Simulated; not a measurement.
## Run report: Mg$_{3}$O$_{2}$, single-point calculation

- system: Mg$_{3}$O$_{2}$
- method: RKS PBE0-D4/def2-TZVP

The geometry comes from this level: PBE-D4/def2-SVP.

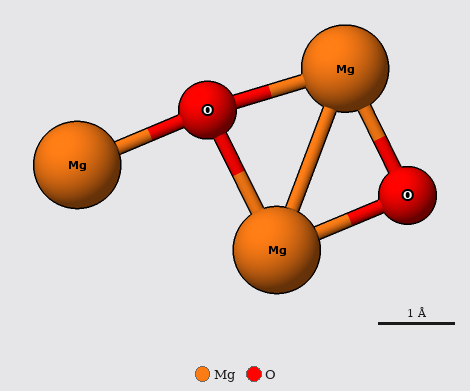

*The input geometry (ball-and-stick view, seen on its broad side). Sticks mark near contacts.*

Bond lengths as drawn: Mg–Mg 2.59 Å and Mg–O 1.87 to 2.07 Å.

Results in brief:

- outcome: converged
- total energy: −20418.7343 eV
- mean-field energy: −20418.6322 eV
- dispersion energy: −0.1021 eV
- SCF solution under orbital rotations: stable
- HOMO: −4.69 eV
- LUMO: −2.48 eV
- hardware: 4 threads of Arm Neoverse V2, 23 GiB of memory available, shared host
- wall time: 1.4 s (CPU time 4.9 s)
- peak memory: 0.36 GiB

Input:
```yaml
crystal:
  periodic: [false, false, false]
  atoms:
    - {symbol: Mg, position_ang: [-1.065705, 0.732976, 0.980565]}
    - {symbol: Mg, position_ang: [1.235636, 0.050238, 0.019742]}
    - {symbol: Mg, position_ang: [-0.158339, -1.520408, -1.946737]}
    - {symbol: O, position_ang: [0.693063, 1.156186, 1.458628]}
    - {symbol: O, position_ang: [-0.704664, -0.418991, -0.512208]}
basis:
  gaussian: {orbitals: def2-TZVP, initial_orbitals: start.molden}
hamiltonian: {xc: pbe0, dispersion: d4}
scf: {omitted_lower_state_checks: [starts]}
output: {orbitals: {seedname: orbitals}}
```

Launch command:
```bash
dft run in.yaml --threads 4 --pin off --events-out ev --progress --plain --max-ram 3916MiB
```

Output:
```
Functional definition: PBE0
  name "PBE0"
  cite "Adamo & Barone, J. Chem. Phys. 110, 6158 (1999) doi:10.1063/1.478522"
  cite "Perdew, Burke & Ernzerhof, Phys. Rev. Lett. 77, 3865 (1996) doi:10.1103/PhysRevLett.77.3865"
  parent pbe
  parameter a = 0.25
  parameter kappa = 0.804
  parameter beta = 0.06672455060314922
  exchange = (1 - a)*pbe_x(kappa = kappa, mu = beta*pi^2/3) + a*exact_x
  correlation = pbe_c(beta = beta)
these checks for a lower state are left out or cut short: starts
1166 factors; their error is unknown
mean field evaluation 1: about -20415.6687 eV, gradient 1.4e2 eV
mean field evaluation 2: about -20418.5274 eV, gradient 3.5e0 eV
mean field evaluation 4: about -20418.6322 eV, gradient 9.6e-2 eV
mean field -20418.63220728 eV, -750.3708933715 hartree, gradient 6.8e-5 eV, S^2 0.000000; 0 other end points of the search recorded, 0 dependent functions left out
reference -20418.63223827 eV, -750.3708945106 hartree; 26, 26 occupied and 132, 132 virtual orbitals, 1166 factors
Total energy: -20418.73432807 eV, -750.3746462413 hartree
Checks for a lower state left out: starts
```

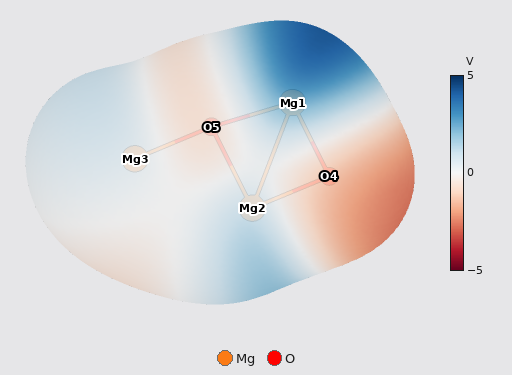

*The electrostatic potential painted on the density surface at 0.001 e/bohr³, seen at a tilt; red is negative and blue positive.*

A positive charge is drawn to the negative regions and a negative charge to the positive ones.

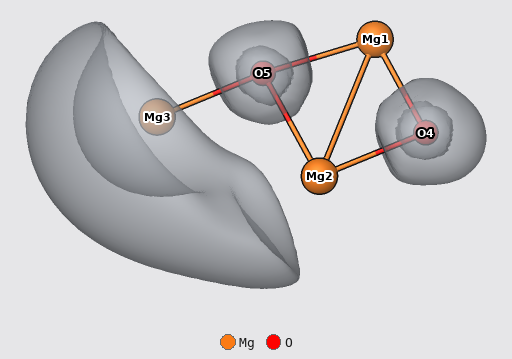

*Isosurface of the electron localisation function at 0.75 (grey), seen at a tilt. Core shells and regions of very low density are left out.*

Values along some short contacts: Mg–O (1.87 Å): the ELF peaks at about 0.80 in the valence shell of O, 0.6 Å from its nucleus, and is about 0.35 at the midpoint. Mg–Mg (2.59 Å): the ELF is about 0.15 at the midpoint.

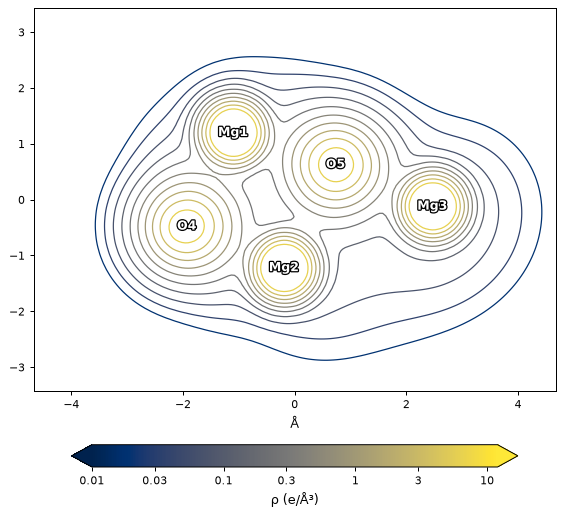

*Electron density on the molecular plane.*

Mg–O (1.87 Å): ρ is about 0.56 e/Å³ halfway. Mg–Mg (2.59 Å): ρ at the midpoint is about 0.18 e/Å³. Mg–O (1.92 Å): ρ is about 0.49 e/Å³ halfway. Mg–O (2.07 Å): ρ is about 0.37 e/Å³ halfway.

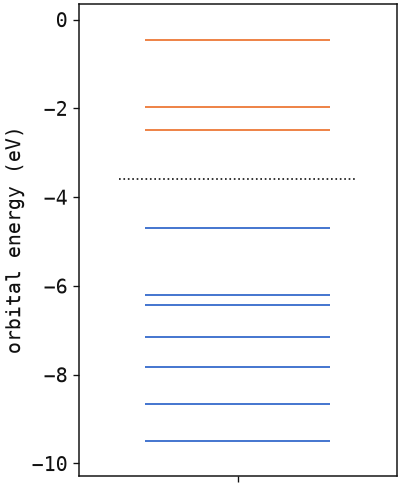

*Orbital energies near the frontier; the dotted line parts filled from empty levels, and levels within 0.02 eV of each other stand side by side.*

Highest filled −4.69 eV, lowest empty −2.48 eV, 2.21 eV apart.
